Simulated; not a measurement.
# KMgF₃: X-ray emission and the states behind it

KMgF₃ in the cubic space group Pm3̄m; a = 3.986 Å. Computed with LDA (a plane-wave cutoff of 420 eV and 6 × 6 × 6 k-points); the density of states was taken on 12 × 12 × 12 k-points. Each emission line was made from the density of states around the emitting atom, broadened by 0.2 eV (Gaussian, full width), by the core hole's lifetime and by 0.08 eV more for each eV of depth, for the lifetime of the hole that is left in the band, without transition matrix elements; energies count from the valence-band top, not from the core level.

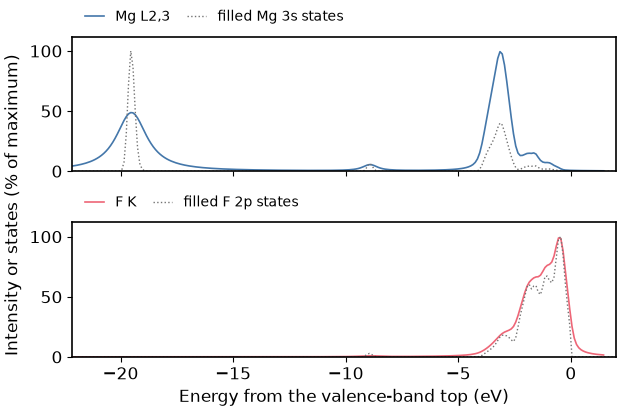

Maxima of at least 15 % of a line's height: Mg L2,3 at −19.5 eV (49 %), −3.1 eV (100 %) and −1.6 eV (15 %); F K at −0.5 eV. Each line shows only some of the states around its own atom: Mg L2,3 the s and d states of Mg (this run's projection holds Mg 3s alone); F K the p states of F.

Cost of the run (SCF, bands and DOS, LDA, KMgF3, 5 atoms, k-mesh 6×6×6, cutoff 420 eV, dense mesh 12×12×12): 7.6 s of wall time on 2 threads of Arm Neoverse V1, shared host.
